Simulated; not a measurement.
# Geometry relaxation of GaP

The run: geometry relaxation of GaP (I-4m2, 2 atoms in the cell). Method and program: DFT PBE, scalar-relativistic, plane waves, PAW, no spin polarisation.

The structure derives from an entry of the Crystallography Open Database. It belongs to a series of runs on one base structure; here: film's bulk on the substrate's plane, third vector and atoms relaxed. Figures and captions count atoms from 1; the log counts them from 0 in places.

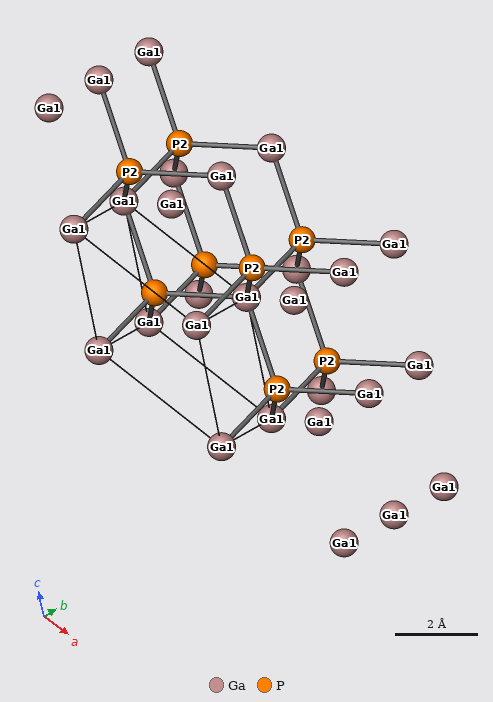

Fig. 1: The starting structure (ball-and-stick view of the cell of the calculation, repeated 2 × 2 × 2, seen slightly off an axis; atoms are numbered from 1 in the order of the input). Near neighbours in the crystal (not all of them lie inside the picture): Ga has 4 P at 2.38 Å; P has 4 Ga at 2.38 Å.

### Input
```yaml
crystal:
  lattice:
    - [3.8677060746, 0.0, 0.0]
    - [0.0, 3.8677060746, 0.0]
    - [-1.9338530373, -1.9338530373, 2.7738740727]
  atoms:
    - { symbol: Ga, position: [0.0, 0.0, 0.0] }
    - { symbol: P, position: [0.25, 0.75, 0.5] }
basis:
  ecutwfc: 420
kpoints:
  mp_grid: { grid: [7, 7, 10] }
hamiltonian:
  xc: pbe
scf:
  occupations: { method: gaussian, width: 0.02 }
output:
  forces: true
  stress: true
  eigenvalues: true
relax:
  adjacent_minimum: "off"
  f_tol: 0.01
  max_steps: 50
  cell: { fix: [a, b, gamma], stress_tol: 0.1 }
```

Run on 4 threads of Intel Xeon @ 2.50GHz (Skylake/Cascade Lake), 64 GiB of memory available, shared host.

Command:
```bash
dft run input.yaml --threads 4 --pin off --max-ram 10240MiB --backend cpu --events-out ev --progress --plain --runs-dir out
```

### Log
```
Warning: crystal.symmetry: narrowed to the stabiliser of the k-point mesh — unitary ops 8 → 2; excluded 6 operations that carry a point of the 7×7×10 mesh (shift [0, 0, 0]) off the mesh (the run samples exactly the mesh kpoints.mp_grid names, as under crystal.symmetry.detect: false, and its converged state has the mesh's symmetry, not the crystal's; ε∞, the Born charges and the force constants of a linear response (`dielectric:` by the response, `phonons.method: dfpt`) are averaged over those of the crystal's operations that the state keeps within a tolerance, where `mesh_tensors`, `unaveraged_element` or `gamma_mean_max_change_ev_ang2` stands beside them; a row that `dielectric.field_direction` solves alone is averaged likewise, with nothing beside; a Γ-centred mesh of equal divisions is mapped onto itself by every operation and keeps the whole group, as does a half-shifted one under kpoints.further_shifts: images)
Engine: dft, x86_64-unknown-linux-gnu
Pseudopotentials: kind: paw
Pseudopotential: Ga, paw, valence charge 13, recommended cutoff 420 eV (normal), Ga.paw
Pseudopotential: P, paw, valence charge 5, recommended cutoff 420 eV (normal), P.paw
Functional definition: PBE
  parameter kappa = 0.804
  parameter beta = 0.06672455060314922
  exchange = pbe_x(kappa = kappa, mu = beta*pi^2/3)
  correlation = pbe_c(beta = beta)
Crystal: 2 atoms, lattice volume = 41.495 Å³
Basis set: ecut = 420 eV, 837 PW (Γ), exchange–correlation on 54×54×54 points (8 copies of the dense FFT grid, shifted against one another)
Bands: 13, of which v1, the nominal top of the filled ones, is band 9 counted from 1 (8 counted from 0)
Symmetry: 2 space group operations
k-points: 144 of 490 (time reversal used)
Non-local potential: Ga, projectors of the file, l = 0: 2, l = 1: 2, l = 2: 3, l = 3: 1
Non-local potential: P, projectors of the file, l = 0: 2, l = 1: 2, l = 2: 2
PAW form: soft (Blöchl's): semilocal exchange-correlation on the pseudo side does not see the compensation charge
PAW one-centre angular grid: Ga, 590 points (default); XC on 64 Gauss nodes
PAW one-centre angular grid: P, 110 points (default); XC on 64 Gauss nodes
Initial density: superposition of atomic densities (neutral atoms: chi_scale 0, normalization atom), corrected by the library's trained network
Initial wavefunctions: pseudopotential atomic-orbital guess
Functional: x = pbe(κ = 0.804, μ = 0.2195149727645171), c = pbe(β = 0.06672455060314922)
SCF iter   1: F=—  HF=-4539.556769 eV  |F-HF|=—  |Δ(HF+E_count)|=         —  Δρ=1.56e-3  dr2=1.41e-3  ethr=1.77e-3  ⟨swp⟩=6.5  Hψ=12766  notcnv=0
preconditioner: auto → none  [insulator: Δε(μ)=1.555 eV  Ē_g=15.404 eV  σ=0.020 eV  W_gap=1.00  n_scr=14 (ndim 8)  ℏωp=24.5 eV  f_vac=0.016  D(μ)=0.00/eV (n_scr^D=0)  ε∞_Penn≈3.5]
SCF iter   2: F=—  HF=-4539.555949 eV  |F-HF|=—  |Δ(HF+E_count)|=   8.20e-4  Δρ=1.18e-3  dr2=4.18e-4  ethr=7.84e-6  ⟨swp⟩=2.6  Hψ=5005  notcnv=0
SCF iter   3: F=—  HF=-4539.555787 eV  |F-HF|=—  |Δ(HF+E_count)|=   1.62e-4  Δρ=3.60e-4  dr2=4.95e-5  ethr=2.32e-6  ⟨swp⟩=2.0  Hψ=3657  notcnv=0
SCF iter   4: F=—  HF=-4539.555833 eV  |F-HF|=—  |Δ(HF+E_count)|=   4.59e-5  Δρ=1.05e-4  dr2=3.49e-6  ethr=2.75e-7  ⟨swp⟩=3.0  Hψ=3194  notcnv=0
SCF iter   5: F=—  HF=-4539.555836 eV  |F-HF|=—  |Δ(HF+E_count)|=   3.35e-6  Δρ=2.99e-5  dr2=3.65e-7  ethr=1.94e-8  ⟨swp⟩=2.0  Hψ=3168  notcnv=0
SCF iter   6: F=-4539.555837 eV  HF=-4539.555837 eV  |F-HF|=2.23e-8  |Δ(HF+E_count)|=   3.87e-7  Δρ=9.69e-6  dr2=2.36e-8  ethr=5.56e-10  ⟨swp⟩=7.0  Hψ=10036  notcnv=0
SCF 1 converged in 6 iterations: F = -4539.555837 eV  dr2 = 2.36e-8
  greatest PAW one-centre occupation: 0.994 electrons in one spin orbital (limit 2), on the Ga atom at site 0 (counted from 0), in its partial waves of l = 2
relax step   1: F+E_penalty+E_count = -4539.55583685 eV  Δ(F+E_penalty+E_count) = +0.000e0 eV  max|allowed force component| = 3.204e-6 eV/Å  Δτ_max = 0.0000 Å  P = +0.441 GPa  Ω = 41.495 Å³  fix = [a, b, gamma]  reactions: a +0.814, b +0.814 GPa; gamma -0.000 GPa/rad  (6 SCF iters, dr2 threshold 1.00e-7 eV, accepted)
Crystal: 2 atoms, lattice volume = 41.417 Å³
Initial density: handed on by an earlier stage of this run
Initial wavefunctions: those handed on with the density
iter 1 solved again at ethr=3.92e-8 eV; its pass at ethr=3.10e-3 eV (dr2=7.06e-6 eV) is discarded
SCF iter   1: F=—  HF=-4539.555946 eV  |F-HF|=—  |Δ(HF+E_count)|=         —  Δρ=1.23e-4  dr2=7.12e-6  ethr=3.92e-8  ⟨swp⟩=3.0  Hψ=13398  notcnv=0
preconditioner: auto → none  [insulator: Δε(μ)=1.573 eV  Ē_g=15.406 eV  σ=0.020 eV  W_gap=1.00  n_scr=14 (ndim 8)  ℏωp=24.5 eV  f_vac=0.010  D(μ)=0.00/eV (n_scr^D=0)  ε∞_Penn≈3.5]
SCF iter   2: F=—  HF=-4539.555945 eV  |F-HF|=—  |Δ(HF+E_count)|=   1.10e-6  Δρ=5.40e-5  dr2=9.60e-7  ethr=3.92e-8  ⟨swp⟩=2.0  Hψ=2287  notcnv=0
SCF iter   3: F=-4539.555945 eV  HF=-4539.555945 eV  |F-HF|=5.96e-8  |Δ(HF+E_count)|=   1.23e-7  Δρ=1.86e-5  dr2=1.26e-7  ethr=1.11e-9  ⟨swp⟩=7.0  Hψ=9950  notcnv=0
SCF 2 converged in 3 iterations: F = -4539.555945 eV  dr2 = 1.26e-7
relax step   2: F+E_penalty+E_count = -4539.55594456 eV  Δ(F+E_penalty+E_count) = -1.077e-4 eV  max|allowed force component| = 3.166e-5 eV/Å  Δτ_max = 0.0000 Å  P = +0.590 GPa  Ω = 41.417 Å³  energy of the carried Pulay correction = +1.887e-5 eV  fix = [a, b, gamma]  reactions: a +0.916, b +0.916 GPa; gamma -0.000 GPa/rad  (3 SCF iters, dr2 threshold 2.00e-7 eV, accepted)
Initial wavefunctions: pseudopotential atomic-orbital guess (no wavefunctions were taken with the density)
iter 1 solved again at ethr=1.13e-6 eV; its pass at ethr=3.10e-3 eV (dr2=2.04e-4 eV) is discarded
SCF iter   1: F=—  HF=-4539.555926 eV  |F-HF|=—  |Δ(HF+E_count)|=         —  Δρ=1.96e-5  dr2=1.37e-7  ethr=1.13e-6  ⟨swp⟩=3.0  Hψ=17097  notcnv=0
eigensolver tolerance schedule: the retry pair's looser diagonalisation over-reported the residual by 1483.01 of it (diagonalisation noise at 1.18 of the residual, at the tolerance the schedule requests for it); recorded, not acted on — ethr = c·dr2/N_el stays at c = 1.0e-1
preconditioner: auto → none  [insulator: Δε(μ)=1.572 eV  Ē_g=15.405 eV  σ=0.020 eV  W_gap=1.00  n_scr=14 (ndim 8)  ℏωp=24.5 eV  f_vac=0.010  D(μ)=0.00/eV (n_scr^D=0)  ε∞_Penn≈3.5]
SCF iter   2: F=—  HF=-4539.555926 eV  |F-HF|=—  |Δ(HF+E_count)|=   6.62e-9  Δρ=8.18e-6  dr2=2.02e-8  ethr=7.63e-10  ⟨swp⟩=2.6  Hψ=3326  notcnv=0
SCF iter   3: F=—  HF=-4539.555926 eV  |F-HF|=—  |Δ(HF+E_count)|=   1.34e-9  Δρ=4.78e-6  dr2=5.84e-9  ethr=1.12e-10  ⟨swp⟩=2.0  Hψ=3248  notcnv=0
SCF iter   4: F=—  HF=-4539.555926 eV  |F-HF|=—  |Δ(HF+E_count)|=   2.49e-9  Δρ=1.23e-6  dr2=5.17e-10  ethr=3.24e-11  ⟨swp⟩=2.7  Hψ=3258  notcnv=0
SCF iter   5: F=-4539.555926 eV  HF=-4539.555926 eV  |F-HF|=1.36e-11  |Δ(HF+E_count)|=  2.43e-10  Δρ=2.31e-7  dr2=1.49e-11  ethr=1.00e-12  ⟨swp⟩=4.3  Hψ=9041  notcnv=0
SCF 3 converged in 5 iterations: F = -4539.555926 eV  dr2 = 1.49e-11
relax step   3: F+E_penalty+E_count = -4539.55592604 eV  Δ(F+E_penalty+E_count) = +1.853e-5 eV  max|allowed force component| = 3.242e-5 eV/Å  Δτ_max = 0.0000 Å  P = +0.590 GPa  Ω = 41.417 Å³  fix = [a, b, gamma]  reactions: a +0.916, b +0.916 GPa; gamma -0.000 GPa/rad  stress off target by 6.21e-2 GPa on what of the cell is left free  SCF on the basis re-selected at this cell (its energy is not comparable with the rows above)  (5 SCF iters)
```

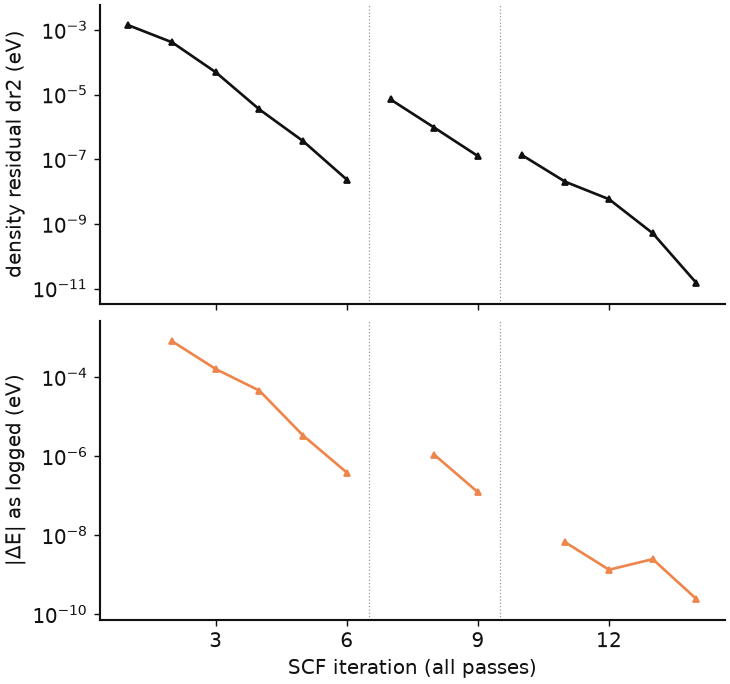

Fig. 2: Convergence of the self-consistent field: density residual dr2 and size of the energy change against the SCF iteration. The dotted lines part the SCF passes of the relaxation: geometry steps, rejected trials and re-solves on a re-selected basis. The passes take 6, 3 and 5 iterations.

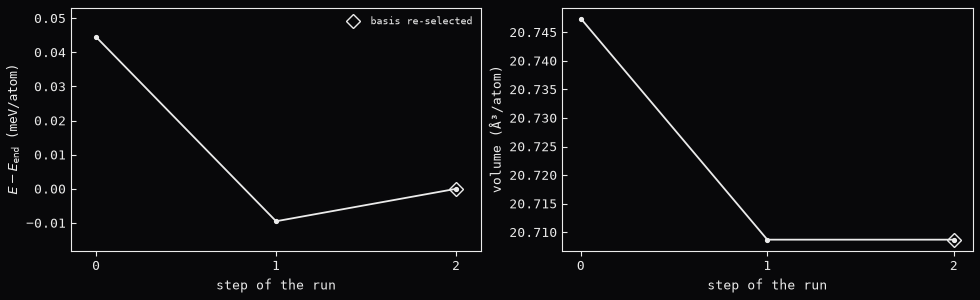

Fig. 3: Progress of the relaxation, step by step (the first geometry is step 0 here and step 1 in the log). The atoms keep their places relative to the cell (all moves are under 0.005 Å). The energy falls by 0.1 meV per atom in 1 geometry step. The pressure goes from 0.44 to 0.59 GPa. A last SCF at the same geometry on a re-selected plane-wave basis shifts the energy by +0.0 meV per atom.

```
basis re-selected at this cell: Δ(F+E_penalty+E_count) = +1.853e-5 eV, ΔP = +0.000 GPa vs the last step (what re-selecting the basis moved, of the pressure what is left beyond the Pulay correction that the steps carried, after the strain that the cell walked since its last selection, with what the two solves' SCF thresholds leave and, on support functions, any second-order correction that the steps lacked; it is no measure of the basis error at this ecutwfc). This SCF's stress stands 6.21e-2 GPa from its target on what of the cell is left free (relax.cell.stress_tol is 1.00e-1 GPa) and its largest allowed force component is 3.24e-5 eV/Å (relax.f_tol is 1.00e-2 eV/Å): within both
SCF converged after 5 iterations
Free energy (F): -4539.555926 eV
Harris-Foulkes:  -4539.555926 eV  (|F-HF|=1.36e-11)
Internal energy: -4539.555926 eV  (E = F + TS)
E sigma→0 (E₀):  -4539.555926 eV
Fermi energy:    7.609250 eV
--- Per-component energies (eV) ---
  E_band       = -62.404297
  E_kinetic    = 185.601870
  E_local      = -2215.710781  (includes V_loc(G=0)·N_el)
  E_nonlocal   = 458.828573
  E_hartree    = 1023.350147
  E_xc         = -130.421442
  E_vxc        = -118.555920  (∫ρ·V_xc dr)
  E_paw        = -2558.509126  (= ΣΔE_a)
  E_vpaw       = -419.268322  (= ΣTr[D̂ρ^β])
  E_aug_tail   = -0.000096  (compensation charges beyond the density's cutoff)
  E_ewald      = -1302.695071
  E_smearing   = -0.000000  (= −TS)
  E_closure    = -0.000000  (closes the sum)
  Σ components = -4539.555926   (vs F -4539.555926, Δ=0.00e0)
--- Forces (eV/Å), atoms counted from 1 ---
  atom   1  Ga    -0.00003242     0.00003242     0.00000000
  atom   2  P      0.00003241    -0.00003241    -0.00000000
  max |Σ_I F_I| component: 6.96e-9 eV/Å
--- Stress (GPa, compression-positive) ---
        0.915905       0.000236      -0.000060
        0.000236       0.915905      -0.000060
       -0.000060      -0.000060      -0.062140
  P = ⅓ Tr σ = 0.5899 GPa (5.899 kbar)
--- Band table (eV; the first three rows and the last of 144) ---
  k-point 0: bands = ["-7.6972", "-7.6938", "-7.6938", "-7.6030", "-7.6014", "-5.5222", "6.7533", "6.8230", "6.8230", "8.4388", "10.6825", "10.6825", "10.7097"]
  k-point 1: bands = ["-7.7106", "-7.6882", "-7.6882", "-7.6036", "-7.6011", "-5.3564", "5.6037", "6.3972", "6.3972", "9.4713", "10.3317", "11.2994", "11.2994"]
  k-point 2: bands = ["-7.7414", "-7.6736", "-7.6736", "-7.6105", "-7.5963", "-4.8749", "3.9282", "5.5959", "5.5959", "9.3980", "10.6113", "12.6675", "12.6675"]
  k-point 143: bands = ["-7.8016", "-7.6383", "-7.6379", "-7.6306", "-7.5828", "-2.6307", "0.2102", "3.9847", "4.0087", "8.8642", "8.9991", "16.3799", "16.5283"]
--- Relaxed structure (2 steps of the walk, 2 accepted, 1 SCFs on fresh bases) ---
  F+E_penalty+E_count = -4539.55592604 eV   max|allowed force component| = 3.242e-5 eV/Å   (the final SCF, on the basis selected at the relaxed cell)
  cell:  # Å, volume = 41.4174 Å³
    - [3.867706074550087, -4.9912357693192245e-11, -1.9649264441728922e-5]
    - [-4.9912357693192245e-11, 3.867706074550087, -1.9649264441728922e-5]
    - [-1.9338671294753318, -1.9338671294753318, 2.768719284517874]
  atoms:
    - { symbol: Ga, position: [1.3577904410249183e-6, -1.3577904410249183e-6, 0.0] }
    - { symbol: P, position: [0.24999864220955895, 0.7500013577904409, 0.49999999999999994] }
```

### Trajectory as extended XYZ (Å, eV, eV/Å), 3 frames, from step=1 to step=3
```
2
Lattice="3.8677 0.0000 0.0000 0.0000 3.8677 0.0000 -1.9339 -1.9339 2.7739" Properties=species:S:1:pos:R:3:forces:R:3 step=1 energy=-4539.55584 pressure_GPa=0.44
Ga    0.0000    0.0000    0.0000    0.0000   0.0000   0.0000
P     0.0000    1.9339    1.3869    0.0000   0.0000   0.0000
2
Lattice="3.8677 0.0000 -0.0000 0.0000 3.8677 -0.0000 -1.9339 -1.9339 2.7687" Properties=species:S:1:pos:R:3:forces:R:3 step=2 energy=-4539.55595 pressure_GPa=0.59
Ga    0.0000    0.0000    0.0000    0.0000   0.0000   0.0000
P     0.0000    1.9339    1.3843    0.0000   0.0000   0.0000
2
Lattice="3.8677 0.0000 -0.0000 0.0000 3.8677 -0.0000 -1.9339 -1.9339 2.7687" Properties=species:S:1:pos:R:3:forces:R:3 step=3 energy=-4539.55593 pressure_GPa=0.59
Ga    0.0000    0.0000    0.0000    0.0000   0.0000   0.0000
P     0.0000    1.9339    1.3843    0.0000   0.0000   0.0000
```

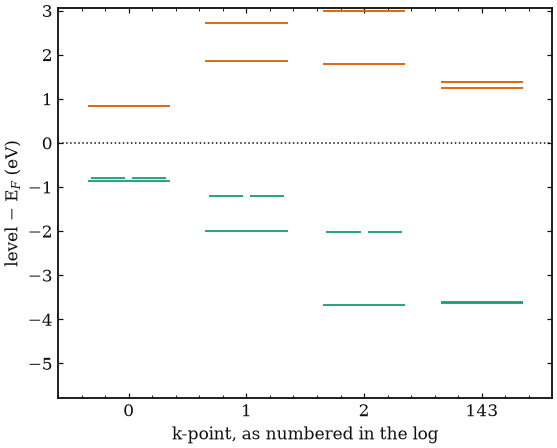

Fig. 4: Kohn–Sham levels near the Fermi level (dotted) at the few k-points that the log prints; levels within 0.02 eV of each other stand side by side. Among these points the highest filled and lowest empty levels are 1.62 eV apart; the gap on the full mesh, 1.57 eV, has an edge at a point that isn't printed.

### Summary

| quantity | value |
| --- | --- |
| outcome | converged |
| space group (tolerance 0.01 Å) | I-4m2 (119) |
| electrons treated | 18 |
| free energy | −4539.5559 eV |
| Fermi energy | 7.609 eV |
| gap on the k-point mesh | 1.57 eV |
| pressure | 0.59 GPa |
| final volume | 41.42 Å³ |
| largest force (length of the vector) at the end | under 0.001 eV/Å |
| final cell | a = 3.868 Å, b = 3.868 Å, c = 3.892 Å, α = 119.80°, β = 119.80°, γ = 90.00° |
| wall time | 7.2 s (CPU time 26 s) |
| peak memory | 0.51 GiB |

### Remarks

The program warns: the k-point mesh lowers the symmetry that the run can use.
